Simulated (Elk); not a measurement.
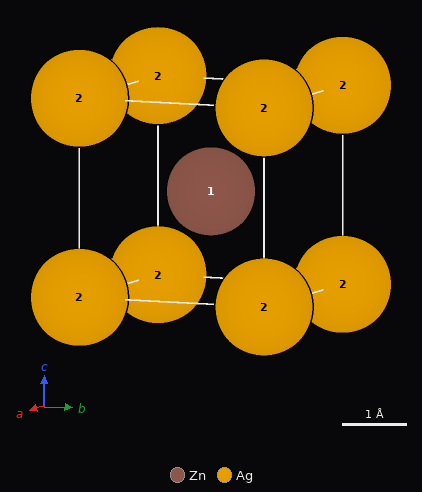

Fig. 1: The input geometry (spheres-only view of the cell of the calculation, seen slightly off an axis; atoms are numbered from 1 in the order of the input).

**ZnAg: single-point calculation**

ZnAg (2 atoms in the cell), computed with DFT, LDA (Perdew-Wang), all-electron APW+lo, Dirac cores, scalar-relativistic bands; ground state, no spin polarisation (Elk 11.2.3 (patched build)).

The structure derives from an entry of the Crystallography Open Database.

## Input (elk.in)
```
tasks
  0

xctype
  3

rgkmax
  7.5

gmaxvr
  14.0

lmaxapw
  9

lmaxo
  7

lmaxi
  2

nrmtscf
  1.5

lradstp
  4

nempty
  5

epspot
  1e-06

epsengy
  0.0001

maxscl
  150

swidth
  0.001

sppath
  './'

avec
  5.96397564932 0.00000000000 0.00000000000
  0.00000000000 5.96397564932 0.00000000000
  0.00000000000 0.00000000000 5.96397564932

atoms
  2
  'Zn.in'
  1
  0.500000000000 0.500000000000 0.500000000000   0.000 0.000 0.000
  'Ag.in'
  1
  0.000000000000 0.000000000000 0.000000000000   0.000 0.000 0.000

ngridk
  8 8 8
```

Run on 1 thread of AMD EPYC (Zen 5), 128 GiB of memory available, shared host.

Launched with:
```bash
OMP_NUM_THREADS=1 elk
```

## Standard output
```
┌─────────────────────────────────┐
│ Elk code version 11.2.3 started │
└─────────────────────────────────┘

┌──────────────────┐
│ Current task : 0 │
└──────────────────┘

Info(findsymcrys): atomic basis shift (lattice) :
  0.5000000000      0.5000000000      0.5000000000
See GEOMETRY.OUT for new atomic positions

Warning(gndstate): core states of species 1 leak from the muffin-tin :   0.1715734001E-03

┌──────────────────┐
│ Elk code stopped │
└──────────────────┘
```

## INFO.OUT (set-up, first and last loops)
```
┌─────────────────────────┐
│ Elk code version 11.2.3 │
└─────────────────────────┘

All units are atomic (Hartree, Bohr, etc.)

┌─────────────────────────────────────────────────┐
│ Ground-state run starting from atomic densities │
└─────────────────────────────────────────────────┘

Lattice vectors :
   5.963975649       0.000000000       0.000000000
   0.000000000       5.963975649       0.000000000
   0.000000000       0.000000000       5.963975649

Reciprocal lattice vectors :
   1.053522965       0.000000000       0.000000000
   0.000000000       1.053522965       0.000000000
   0.000000000       0.000000000       1.053522965

Unit cell volume      :    212.1326829
Brillouin zone volume :    1.169316345

Muffin-tin inner radius fraction :   0.1000000000E-01

Nuclei treated as point charges

Species : 1 (Zn)
 parameters loaded from : Zn.in
 name : zinc
 nuclear charge    :   -30.00000000
 electronic charge :    30.00000000
 atomic mass :    119233.3130
 muffin-tin radius :    2.280000000
 number of radial points in muffin-tin :    749
 inner part over the whole radius :   0.9701146440E-02
 number on inner part of muffin-tin    :    533
 approximate nuclear radius :   0.7484757725E-04
 number of mesh points to nuclear radius :    268
 atomic positions (lattice), magnetic fields (Cartesian) :
  1 :   0.00000000  0.00000000  0.00000000    0.00000000  0.00000000  0.00000000

Species : 2 (Ag)
 parameters loaded from : Ag.in
 name : silver
 nuclear charge    :   -47.00000000
 electronic charge :    47.00000000
 atomic mass :    196631.6998
 muffin-tin radius :    2.470000000
 number of radial points in muffin-tin :    897
 inner part over the whole radius :   0.9339869814E-02
 number on inner part of muffin-tin    :    641
 approximate nuclear radius :   0.8648227117E-04
 number of mesh points to nuclear radius :    335
 atomic positions (lattice), magnetic fields (Cartesian) :
  1 :   0.50000000  0.50000000  0.50000000    0.00000000  0.00000000  0.00000000

Total number of atoms per unit cell :    2
Total muffin-tin volume :    112.7688297
 ratio of muffin-tin to unit cell volume :   0.5315957357

Spin treatment :
 spin-unpolarised

Number of Bravais lattice symmetries :   48
Number of crystal symmetries         :   48
Crystal has inversion symmetry
Real symmetric eigensolver will be used

k-point grid :      8     8     8
k-point offset :    0.000000000       0.000000000       0.000000000
k-point set is reduced with full crystal symmetry group
Total number of k-points :       35

Muffin-tin radius times maximum |G+k| :    7.500000000
 using average radius
Maximum |G+k| for APW functions       :    3.157894737
Maximum (1/2)|G+k|²                   :    4.986149584
Maximum |G| for potential and density :    14.00000000
Constant for pseudocharge density :    9
 order of it for each species :   16  16
 order of it for pair densities of each species (exact exchange by exxq0 0: 17) :   10  12
Radial integration step length :    4

G-vector grid sizes :     27    27    27
Number of G-vectors :     9795

Maximum angular momentum used for
 APW functions            :    9
 outer part of muffin-tin :    7
 inner part of muffin-tin :    2

Total nuclear charge    :   -77.00000000
Total core charge       :    40.00000000
Total valence charge    :    37.00000000
Total excess charge     :    0.000000000
Total electronic charge :    77.00000000

Effective Wigner radius, rₛ :   0.8696464933

Number of empty states         :     10
Total number of valence states :     29
Total number of core states    :     40

Third-order local-orbitals added for an l without core states : T
Total number of local-orbitals :     40

Exchange-correlation functional :      3     0     0
 Perdew-Wang/Ceperley-Alder, Phys. Rev. B 45, 13244 (1992)
 gradient requirement :    0
 local density approximation (LDA)

Smearing type :    3
 Fermi-Dirac
Smearing width :   0.1000000000E-02
Effective electronic temperature (K) :    315.7750248

Mixing type :    3
 Broyden mixing, J. Phys. A: Math. Gen. 17, L317 (1984)

Kohn-Sham potential initialised from atomic data

┌──────────────────────────────┐
│ Self-consistent loop started │
└──────────────────────────────┘

┌─────────────────┐
│ Loop number : 1 │
└─────────────────┘

Energies :
 Fermi                       :     0.14790917853481
 sum of occupied eigenvalues :     -4211.2275636898
 electron kinetic            :      7374.5949401602
 core electron kinetic       :      6969.7746668622
 Coulomb                     :     -14267.748202163
 Coulomb potential           :     -11310.845336833
 nuclear-nuclear             :     -929.12999230660
 electron-nuclear            :     -15393.967074289
 Hartree                     :      2055.3488644329
 Madelung                    :     -8612.3255337463
 xc potential                :     -274.97716701735
 exchange                    :     -205.84597936586
 correlation                 :     -7.1314188912032
 electron entropic           :    -0.43805835560307E-04
 total energy                :     -7106.1307040653

Charges :
 core                        :    40.00000000
 valence                     :    37.00000000
 interstitial                :    2.825211736
 muffin-tins (core leakage)
  species : 1 (Zn)
   atom 1                    :    28.66843567     (  0.1810026192E-03)
  species : 2 (Ag)
   atom 1                    :    45.50635259     ( -0.1135381595E-05)
 total in muffin-tins        :    74.17478826
 total calculated charge     :    76.99931183
 total charge                :    77.00000000
 error                       :   0.6881710583E-03

[... loops left out ...]

┌──────────────────┐
│ Loop number : 16 │
└──────────────────┘

Energies :
 Fermi                       :     0.24808004855992
 sum of occupied eigenvalues :     -4206.7987982309
 electron kinetic            :      7382.0755205433
 core electron kinetic       :      6970.2219738497
 Coulomb                     :     -14274.466830928
 Coulomb potential           :     -11305.920196386
 nuclear-nuclear             :     -929.12999230660
 electron-nuclear            :     -15412.426407875
 Hartree                     :      2067.0895692541
 Madelung                    :     -8621.5067327349
 xc potential                :     -282.95412238851
 exchange                    :     -206.34591743201
 correlation                 :     -7.1455246843328
 electron entropic           :    -0.19500960153824E-04
 total energy                :     -7105.8827720017

Charges :
 core                        :    40.00000000
 valence                     :    37.00000000
 interstitial                :    2.618662482
 muffin-tins (core leakage)
  species : 1 (Zn)
   atom 1                    :    28.67108259     (  0.1715734001E-03)
  species : 2 (Ag)
   atom 1                    :    45.71025492     ( -0.1135605544E-05)
 total in muffin-tins        :    74.38133752
 total calculated charge     :    76.99935483
 total charge                :    77.00000000
 error                       :   0.6451685202E-03

┌──────────────────────────────┐
│ Self-consistent loop stopped │
└──────────────────────────────┘

Warning : core states of species 1 leak from the muffin-tin :   0.1715734001E-03

Wrote STATE.OUT
```

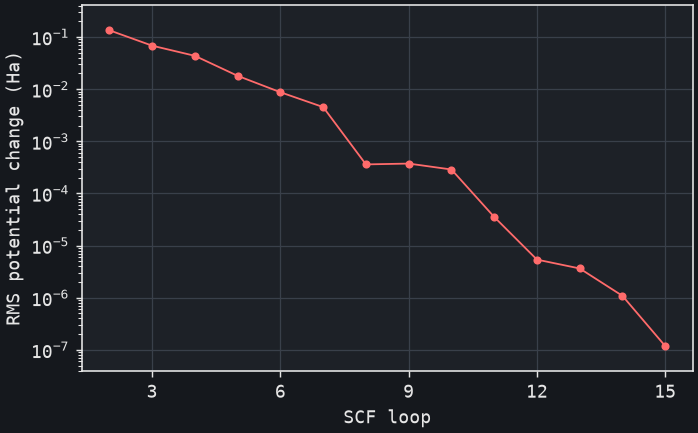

Fig. 2: Convergence of the self-consistent field: RMS potential change against the SCF loop. The residual falls almost steadily, with no more than small rises.

## Key numbers

| quantity | value |
| --- | --- |
| outcome | converged |
| space group (tolerance 0.01 Å) | Pm-3m (221) |
| total energy | −7105.882772 hartree |
| Fermi energy | 0.248080 hartree |
| wall time | 5.4 s |
| peak memory | 0.06 GiB |

## Remarks

Warnings of the run: core states of species 1 leak from the muffin-tin.
